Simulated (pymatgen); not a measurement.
# Diffraction lines of BeS

BeS is cubic, space group F4̄3m (No. 216). What is shown is a simulation from the crystal structure: X-rays of 0.6199 Å, from 1° to 60°, kinematic theory, the atoms at rest. Lines under 0.5 % of the strongest are left out. Each line is drawn as a peak 0.24° wide.

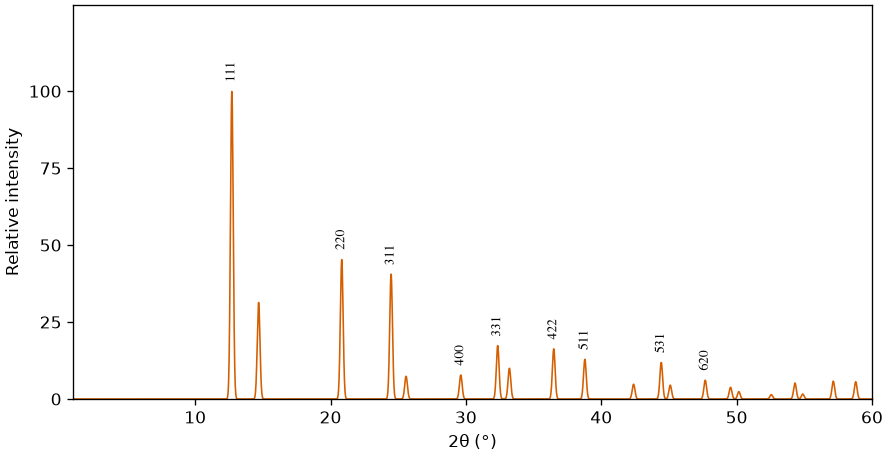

## Exercises

1. Where would the line at 14.69° stand with Co Kα radiation (1.79026 Å)?
2. The line at 14.69° is (200). How long is the edge of the cubic cell?
3. Which spacing of lattice planes gives the strongest line?

## Answers

1. The spacing stays at 2.425 Å, so sin θ = 1.79026 / (2 × 2.425) = 0.3691 and 2θ = 43.3°.
2. a = d√4 = 2.425 × 2.000 = 4.85 Å.
3. d = λ / (2 sin θ) = 0.6199 / (2 × sin 6.355°) = 2.800 Å; the planes are (111).

Run time: 5.4 s on 1 thread of Arm Neoverse N1, shared host (pymatgen, X-ray powder pattern, BeS).
